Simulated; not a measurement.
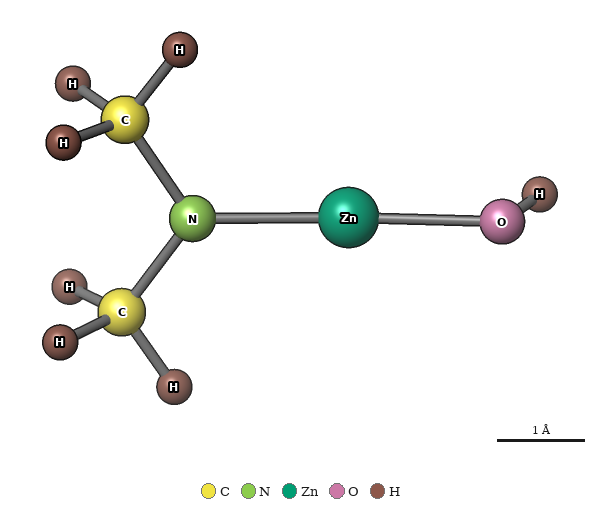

Figure 1. The starting structure (ball-and-stick view, seen at a tilt). Sticks mark near contacts.

**Molecular dynamics, with input and output: C$_{2}$H$_{7}$NOZn**

The run: molecular dynamics of C$_{2}$H$_{7}$NOZn, SMILES C[N](C)[Zn][OH]. Method and program: RKS revPBE-d3bj/6-31G*.

The geometry comes from this level: PBE0-D4/def2-TZVP.

## Input file
```yaml
crystal:
  periodic: [false, false, false]
  atoms:
    - {symbol: C, position_ang: [-1.105993, -1.022138, 0.173360]}
    - {symbol: N, position_ang: [-0.045028, -0.104359, -0.140830]}
    - {symbol: C, position_ang: [1.062208, -0.746339, -0.795475]}
    - {symbol: Zn, position_ang: [-0.009193, 1.603139, 0.425506]}
    - {symbol: O, position_ang: [-0.040479, 3.323496, 0.845173]}
    - {symbol: H, position_ang: [-1.944197, -0.515510, 0.658168]}
    - {symbol: H, position_ang: [-1.499994, -1.506640, -0.734389]}
    - {symbol: H, position_ang: [-0.775209, -1.829692, 0.847458]}
    - {symbol: H, position_ang: [1.513312, -1.538593, -0.175140]}
    - {symbol: H, position_ang: [1.853142, -0.032481, -1.038638]}
    - {symbol: H, position_ang: [0.750456, -1.220361, -1.739985]}
    - {symbol: H, position_ang: [0.318075, 3.534376, 1.708693]}
basis:
  gaussian: {orbitals: "6-31G*"}
hamiltonian: {xc: {name: revPBE}, dispersion: d3bj}
md: {timestep: 1 fs, n_steps: 20, ensemble: nvt_nose_hoover, temperature: 700, initial_velocities: maxwell_boltzmann, seed: 91}
```

Machine: 4 threads of Arm Neoverse V1, 23 GiB of memory available, shared host.

Launched with:
```bash
dft run in.yaml --threads 4 --pin off --events-out ev --progress --plain --max-ram 11315MiB
```

## Output
```
Functional definition: revPBE
  name "revPBE"
  cite "Zhang & Yang, Phys. Rev. Lett. 80, 890 (1998) doi:10.1103/PhysRevLett.80.890"
  cite "Perdew, Burke & Ernzerhof, Phys. Rev. Lett. 77, 3865 (1996) doi:10.1103/PhysRevLett.77.3865"
  parameter kappa = 1.245
  parameter beta = 0.06672455060314922
  exchange = pbe_x(kappa = kappa, mu = beta*pi^2/3)
  correlation = pbe_c(beta = beta)
1347 factors; their error is unknown
mean field evaluation 1: about -54111.5832 eV, gradient 1.0e2 eV
mean field evaluation 2: about -53999.4199 eV, gradient 2.3e2 eV
mean field evaluation 4: about -54130.1096 eV, gradient 2.7e1 eV
mean field evaluation 8: about -54131.2298 eV, gradient 3.2e-1 eV
mean field evaluation 16: about -54131.1634 eV, gradient 2.8e-3 eV
mean field -54131.16339984 eV, -1989.2835635237 hartree, gradient 2.0e-5 eV, S^2 0.000000; 0 other end points of the search recorded, 0 dependent functions left out
the calculation of the forces begins
reference -54131.16345719 eV, -1989.2835656315 hartree; 32, 32 occupied and 78, 78 virtual orbitals, 1347 factors
md step     0: t =     0.00 fs  T =   700.0 K  F+E_penalty+E_count = -54131.73126869 eV  E_kin = 0.904820 eV  conserved = -54130.82644870 eV  (30 SCF iters)
these checks for a lower state are left out or cut short: starts, cluster_reference, orbital_swaps, neighbouring_geometries, increment
1347 factors; their error is unknown
mean field -54130.90319057 eV, -1989.2740010093 hartree, gradient 1.5e-5 eV, S^2 0.000000; 0 other end points of the search recorded, 0 dependent functions left out
[... from here on the field's lines of each further geometry are left out, up to the last ...]
md step     1: t =     1.00 fs  T =   517.0 K  F+E_penalty+E_count = -54131.47137056 eV  E_kin = 0.668227 eV  conserved = -54130.80314770 eV  (32 SCF iters, 3 dispersion substeps)
md step     2: t =     2.00 fs  T =   348.9 K  F+E_penalty+E_count = -54131.23292982 eV  E_kin = 0.450932 eV  conserved = -54130.78203296 eV  (32 SCF iters, 3 dispersion substeps)
md step     3: t =     3.00 fs  T =   387.2 K  F+E_penalty+E_count = -54131.30235420 eV  E_kin = 0.500519 eV  conserved = -54130.80194273 eV  (33 SCF iters, 3 dispersion substeps)
md step     4: t =     4.00 fs  T =   466.7 K  F+E_penalty+E_count = -54131.41891039 eV  E_kin = 0.603279 eV  conserved = -54130.81587186 eV  (32 SCF iters, 3 dispersion substeps)
md step     5: t =     5.00 fs  T =   421.2 K  F+E_penalty+E_count = -54131.35313916 eV  E_kin = 0.544489 eV  conserved = -54130.80906863 eV  (33 SCF iters, 3 dispersion substeps)
md step     6: t =     6.00 fs  T =   295.4 K  F+E_penalty+E_count = -54131.17764204 eV  E_kin = 0.381861 eV  conserved = -54130.79637889 eV  (33 SCF iters, 3 dispersion substeps)
md step     7: t =     7.00 fs  T =   219.6 K  F+E_penalty+E_count = -54131.07348598 eV  E_kin = 0.283800 eV  conserved = -54130.79045187 eV  (33 SCF iters, 3 dispersion substeps)
md step     8: t =     8.00 fs  T =   258.6 K  F+E_penalty+E_count = -54131.12883959 eV  E_kin = 0.334267 eV  conserved = -54130.79553659 eV  (33 SCF iters, 3 dispersion substeps)
md step     9: t =     9.00 fs  T =   362.5 K  F+E_penalty+E_count = -54131.27195745 eV  E_kin = 0.468563 eV  conserved = -54130.80466772 eV  (33 SCF iters, 3 dispersion substeps)
md step    10: t =    10.00 fs  T =   455.4 K  F+E_penalty+E_count = -54131.38915046 eV  E_kin = 0.588659 eV  conserved = -54130.80222181 eV  (33 SCF iters, 3 dispersion substeps)
md step    11: t =    11.00 fs  T =   540.0 K  F+E_penalty+E_count = -54131.50391783 eV  E_kin = 0.697995 eV  conserved = -54130.80825479 eV  (32 SCF iters, 3 dispersion substeps)
md step    12: t =    12.00 fs  T =   550.5 K  F+E_penalty+E_count = -54131.52794098 eV  E_kin = 0.711528 eV  conserved = -54130.81943771 eV  (32 SCF iters, 3 dispersion substeps)
md step    13: t =    13.00 fs  T =   415.2 K  F+E_penalty+E_count = -54131.33405224 eV  E_kin = 0.536652 eV  conserved = -54130.80106798 eV  (32 SCF iters, 3 dispersion substeps)
md step    14: t =    14.00 fs  T =   291.4 K  F+E_penalty+E_count = -54131.16015541 eV  E_kin = 0.376714 eV  conserved = -54130.78761661 eV  (33 SCF iters, 3 dispersion substeps)
md step    15: t =    15.00 fs  T =   309.9 K  F+E_penalty+E_count = -54131.19409197 eV  E_kin = 0.400534 eV  conserved = -54130.79821038 eV  (33 SCF iters, 3 dispersion substeps)
md step    16: t =    16.00 fs  T =   382.6 K  F+E_penalty+E_count = -54131.29754206 eV  E_kin = 0.494502 eV  conserved = -54130.80829279 eV  (33 SCF iters, 3 dispersion substeps)
md step    17: t =    17.00 fs  T =   389.2 K  F+E_penalty+E_count = -54131.30643003 eV  E_kin = 0.503128 eV  conserved = -54130.80927056 eV  (33 SCF iters, 3 dispersion substeps)
md step    18: t =    18.00 fs  T =   302.4 K  F+E_penalty+E_count = -54131.18925831 eV  E_kin = 0.390946 eV  conserved = -54130.80496277 eV  (50 SCF iters, 3 dispersion substeps)
md step    19: t =    19.00 fs  T =   192.8 K  F+E_penalty+E_count = -54131.03133168 eV  E_kin = 0.249216 eV  conserved = -54130.78929129 eV  (32 SCF iters, 3 dispersion substeps)
the calculation of the forces begins
reference -54130.50967305 eV, -1989.2595395073 hartree; 32, 32 occupied and 78, 78 virtual orbitals, 1347 factors
1347 factors; their error is unknown
mean field evaluation 192: about -54130.5096 eV, gradient 3.0e-3 eV
mean field -54130.50961429 eV, -1989.2595373478 hartree, gradient 1.8e-5 eV, S^2 0.000000; 1 other end points of the search recorded, 0 dependent functions left out
the calculation of the forces begins
reference -54130.50967305 eV, -1989.2595395073 hartree; 32, 32 occupied and 78, 78 virtual orbitals, 1347 factors
md step    20: t =    20.00 fs  T =   220.4 K  F+E_penalty+E_count = -54131.06354986 eV  E_kin = 0.284938 eV  conserved = -54130.78626585 eV  (50 SCF iters, 3 dispersion substeps)
```

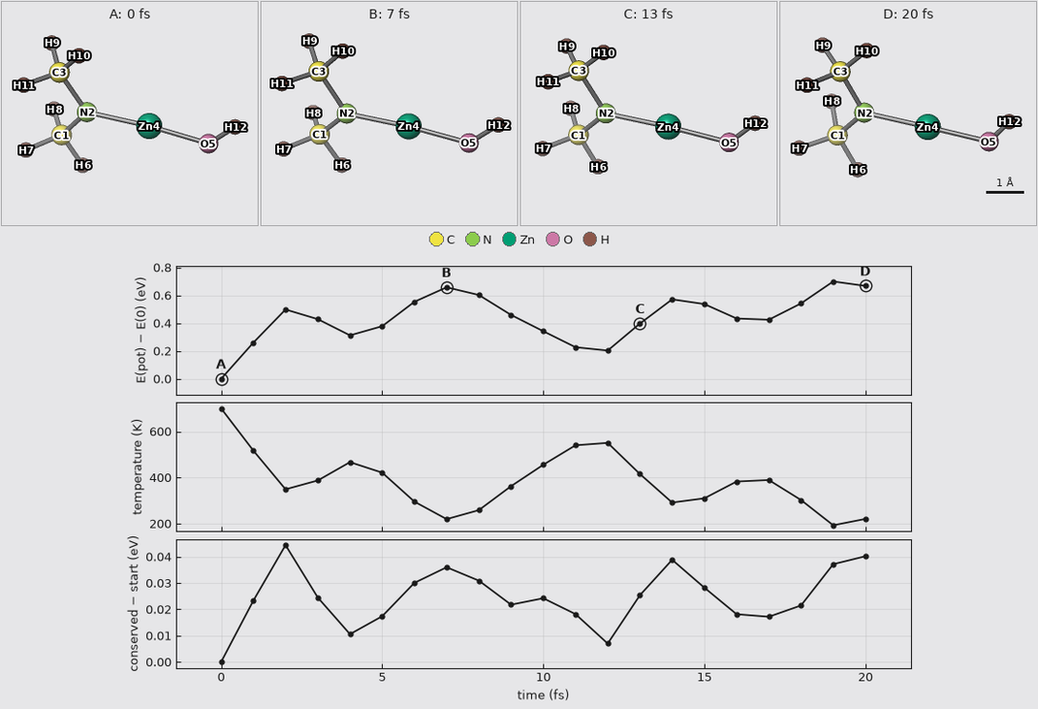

Figure 2. Frames of the molecular dynamics (ball-and-stick, seen at a tilt) above the curves, on which the letters mark them. The trajectory kept here has 21 frames over 20 fs. The temperature starts at 700 K, ranges from 193 to 700 K and averages 368 K over the second half. The potential energy ends 0.668 eV above its first value. The conserved quantity stays within 0.044 eV. After an unweighted best fit of the last frame on the first, the root-mean-square displacement is 0.19 Å, and H11 has moved furthest (0.34 Å).

```
Total energy: -54131.06360863 eV, -1989.2798962642 hartree
Atom 0 at    -1.157943    -1.132582     0.210105 Å, force     1.511106    -0.140531    -0.086339 eV/Å
Atom 1 at    -0.074689    -0.149266    -0.133434 Å, force    -0.918429     1.068735     0.462251 eV/Å
Atom 2 at     1.098282    -0.696712    -0.770470 Å, force     0.110667    -1.433918    -1.434043 eV/Å
Atom 3 at    -0.019236     1.624734     0.400743 Å, force    -0.283693    -0.902847    -0.243590 eV/Å
Atom 4 at     0.021204     3.343899     0.890831 Å, force    -1.570216    -0.697301    -3.478523 eV/Å
Atom 5 at    -2.075462    -0.575171     0.598648 Å, force     1.165854    -0.808745     0.237225 eV/Å
Atom 6 at    -1.533635    -1.723365    -0.680644 Å, force     0.382459     0.461754     0.261281 eV/Å
Atom 7 at    -0.588678    -1.921816     0.885810 Å, force    -1.716743     1.049970    -0.465124 eV/Å
Atom 8 at     1.413757    -1.722768    -0.271699 Å, force    -0.222718     1.507135    -0.698327 eV/Å
Atom 9 at     1.962833     0.037768    -0.740122 Å, force    -0.630451    -0.708858     0.021513 eV/Å
Atom 10 at     0.888365    -0.942439    -1.935562 Å, force     0.531561     0.269083     1.974519 eV/Å
Atom 11 at     0.422135     3.363081     1.712639 Å, force     1.640601     0.335522     3.449158 eV/Å
Dipole moment:     0.099253    -0.239124     0.212154 e Å
```

## Trajectory as extended XYZ (Å, eV, eV/Å), 8 of the 21 frames kept, from step=0 to step=20
```
12
Properties=species:S:1:pos:R:3:forces:R:3 step=0 time_fs=0.0 energy=-54131.73127 temperature=700.0
C    -1.1060   -1.0221    0.1734   -0.1276  -0.1094   0.0653
N    -0.0450   -0.1044   -0.1408   -0.0670   0.9229   0.1132
C     1.0622   -0.7463   -0.7955    0.1532  -0.0737  -0.0601
Zn   -0.0092    1.6031    0.4255    0.0779  -0.1232   0.1394
O    -0.0405    3.3235    0.8452   -0.4114  -0.2593  -0.9954
H    -1.9442   -0.5155    0.6582   -0.2682   0.2249   0.1680
H    -1.5000   -1.5066   -0.7344   -0.1459  -0.1793  -0.3152
H    -0.7752   -1.8297    0.8475    0.1031  -0.3008   0.2440
H     1.5133   -1.5386   -0.1751    0.1759  -0.2915   0.2114
H     1.8531   -0.0325   -1.0386    0.2494   0.2907  -0.0632
H     0.7505   -1.2204   -1.7400   -0.1000  -0.1736  -0.3358
H     0.3181    3.5344    1.7087    0.3606   0.0724   0.8284
12
Properties=species:S:1:pos:R:3:forces:R:3 step=3 time_fs=3.0 energy=-54131.30235 temperature=387.2
C    -1.1042   -1.0464    0.1776   -0.3444   0.7488  -0.8825
N    -0.0672   -0.1013   -0.1338    0.9358   0.1190  -0.1055
C     1.0777   -0.7532   -0.8076   -0.5335   2.0064   1.6528
Zn   -0.0107    1.6061    0.4205    0.0551   0.0724   0.3124
O    -0.0297    3.3307    0.8575   -0.7184  -0.5834  -1.7810
H    -1.9110   -0.6099    0.7232   -1.3433   1.2859  -0.0350
H    -1.4658   -1.5014   -0.7516   -0.4341  -0.3672  -0.2053
H    -0.9256   -1.8037    0.8953    1.4895  -1.7726   0.8866
H     1.5082   -1.5144   -0.2151    0.5776  -1.5422   1.1528
H     1.8869   -0.0580   -0.9683    0.4954   0.8278  -0.2106
H     0.8278   -1.1600   -1.7324   -0.8356  -0.9859  -2.2770
H     0.3245    3.5593    1.7030    0.6558   0.1910   1.4924
12
Properties=species:S:1:pos:R:3:forces:R:3 step=6 time_fs=6.0 energy=-54131.17764 temperature=295.4
C    -1.1059   -1.0668    0.1780   -1.7306  -0.3916   1.6519
N    -0.0838   -0.0977   -0.1275    1.4520  -0.9092  -0.4165
C     1.0903   -0.7486   -0.8102    0.2543  -0.0492   0.0800
Zn   -0.0121    1.6092    0.4158    0.0582   0.2301   0.4957
O    -0.0223    3.3353    0.8615    0.9330   0.5590   2.1277
H    -1.9703   -0.6097    0.7756    0.4490   0.2681  -1.3166
H    -1.4650   -1.5246   -0.7813   -0.1774  -0.1065   0.6143
H    -0.9605   -1.8987    0.9939    1.0620   0.5940  -1.3950
H     1.5387   -1.5947   -0.1786   -0.6565   0.5624  -0.6053
H     1.9515   -0.0246   -0.9144   -0.7475  -0.2431  -0.0939
H     0.8475   -1.1648   -1.8712    0.1296   0.4958   1.3815
H     0.3778    3.5934    1.8034   -1.0261  -1.0100  -2.5238
12
Properties=species:S:1:pos:R:3:forces:R:3 step=9 time_fs=9.0 energy=-54131.27196 temperature=362.5
C    -1.1188   -1.0891    0.1887   -1.1901  -0.1867   1.5052
N    -0.0918   -0.0994   -0.1237    1.3793  -1.3527  -0.5742
C     1.1040   -0.7432   -0.8112   -0.1177  -0.4524   0.0276
Zn   -0.0135    1.6126    0.4118   -0.0054   0.3120   0.4759
O    -0.0109    3.3420    0.8744   -0.4865  -0.6057  -1.2812
H    -2.0025   -0.5824    0.7264    0.7889  -0.3033  -0.9718
H    -1.4806   -1.5586   -0.7646   -0.0243  -0.0364   0.5290
H    -0.9047   -1.9558    0.9888    0.4430   1.2984  -1.5138
H     1.5219   -1.6396   -0.1826   -0.7232   1.1060  -0.9240
H     1.9612   -0.0052   -0.8698   -0.7430  -0.4364  -0.1182
H     0.8718   -1.1371   -1.9157    0.2551   0.6703   1.9514
H     0.3610    3.5539    1.7301    0.4238  -0.0132   0.8942
12
Properties=species:S:1:pos:R:3:forces:R:3 step=11 time_fs=11.0 energy=-54131.50392 temperature=540.0
C    -1.1325   -1.1049    0.2020    0.2927   0.4971  -0.0562
N    -0.0922   -0.1050   -0.1230    1.0788  -1.1356  -0.5469
C     1.1129   -0.7412   -0.8117   -1.1683   0.3162   0.7605
Zn   -0.0144    1.6151    0.4095   -0.0616   0.1420   0.3675
O    -0.0042    3.3452    0.8807   -1.5854  -1.2228  -3.7742
H    -1.9881   -0.5754    0.6450   -0.1690  -0.0139   0.1074
H    -1.4929   -1.5832   -0.7274   -0.0708  -0.1566  -0.0919
H    -0.8426   -1.9358    0.9136    0.2088   0.5480  -0.3189
H     1.4762   -1.6196   -0.2278   -0.0883   0.1339  -0.1024
H     1.9319   -0.0123   -0.8453    0.1372   0.1599  -0.1014
H     0.8996   -1.0873   -1.8552   -0.1211   0.1523   0.3268
H     0.3597    3.5193    1.6993    1.5469   0.5796   3.4297
12
Properties=species:S:1:pos:R:3:forces:R:3 step=14 time_fs=14.0 energy=-54131.16015 temperature=291.4
C    -1.1503   -1.1242    0.2191    1.3456   1.9871  -2.6769
N    -0.0878   -0.1189   -0.1248    0.4458  -0.3798  -0.3923
C     1.1185   -0.7343   -0.8061   -1.8727   2.1471   2.2710
Zn   -0.0158    1.6189    0.4065   -0.1137  -0.3648   0.1908
O     0.0012    3.3458    0.8785    0.9272   0.0184   1.8444
H    -1.9915   -0.5598    0.5426   -1.0207   0.2548   1.2610
H    -1.5164   -1.6321   -0.6839   -0.0092  -0.1444  -0.5962
H    -0.7307   -1.8890    0.8024    0.3164  -1.3079   1.8688
H     1.4117   -1.6017   -0.2875    0.8195  -1.5799   1.1354
H     1.9068   -0.0053   -0.8144    0.8699   0.5449   0.0488
H     0.9242   -1.0127   -1.7811   -0.7432  -0.6912  -2.8157
H     0.4312    3.4912    1.8151   -0.9650  -0.4844  -2.1391
12
Properties=species:S:1:pos:R:3:forces:R:3 step=17 time_fs=17.0 energy=-54131.30643 temperature=389.2
C    -1.1589   -1.1313    0.2197    1.3176   0.7321  -1.3609
N    -0.0806   -0.1351   -0.1290   -0.2170   0.3525  -0.0626
C     1.1115   -0.7152   -0.7875   -0.8504  -0.2348  -0.4035
Zn   -0.0174    1.6222    0.4036   -0.1929  -0.6632  -0.0221
O     0.0102    3.3457    0.8832    0.6026  -0.2829   1.0692
H    -2.0611   -0.5345    0.5366    0.7728  -0.8733   0.7862
H    -1.5385   -1.6901   -0.6829    0.3384   0.3136   0.0573
H    -0.6087   -1.9206    0.8207   -1.3123   0.5008   0.4686
H     1.4045   -1.6846   -0.2728    0.1540   0.6790  -0.2659
H     1.9423    0.0367   -0.7802   -0.2433  -0.5631   0.0740
H     0.8995   -0.9815   -1.8850    0.2290   0.1693   0.9132
H     0.4413    3.4319    1.7950   -0.5986  -0.1301  -1.2537
12
Properties=species:S:1:pos:R:3:forces:R:3 step=20 time_fs=20.0 energy=-54131.06355 temperature=220.4
C    -1.1579   -1.1326    0.2101    1.5111  -0.1405  -0.0863
N    -0.0747   -0.1493   -0.1334   -0.9184   1.0687   0.4623
C     1.0983   -0.6967   -0.7705    0.1107  -1.4339  -1.4340
Zn   -0.0192    1.6247    0.4007   -0.2837  -0.9028  -0.2436
O     0.0212    3.3439    0.8908   -1.5702  -0.6973  -3.4785
H    -2.0755   -0.5752    0.5986    1.1659  -0.8087   0.2372
H    -1.5336   -1.7234   -0.6806    0.3825   0.4618   0.2613
H    -0.5887   -1.9218    0.8858   -1.7167   1.0500  -0.4651
H     1.4138   -1.7228   -0.2717   -0.2227   1.5071  -0.6983
H     1.9628    0.0378   -0.7401   -0.6305  -0.7089   0.0215
H     0.8884   -0.9424   -1.9356    0.5316   0.2691   1.9745
H     0.4221    3.3631    1.7126    1.6406   0.3355   3.4492
```

## Summary

| quantity | value |
| --- | --- |
| outcome | finished |
| mean temperature over the second half | 368 K |
| trajectory | 20 steps, 20 fs |
| ensemble | nvt_nose_hoover |
| temperature in the input | 700 K |
| time step | 1 fs |
| potential energy (last step) | −54131.0636 eV |
| mean-field energy (last step) | −54130.5097 eV |
| dispersion energy (last step) | −0.5539 eV |
| SCF solution under orbital rotations (last step) | stable |
| largest force (length of the vector) (last step) | 3.880 eV/Å |
| dipole moment (last step) | 1.61 D |
| wall time | 33 s (CPU time 2 min) |
| peak memory | 0.55 GiB |

So short a trajectory is not equilibrated. The temperature stays far from the 700 K of the thermostat over the second half: the run isn't equilibrated.
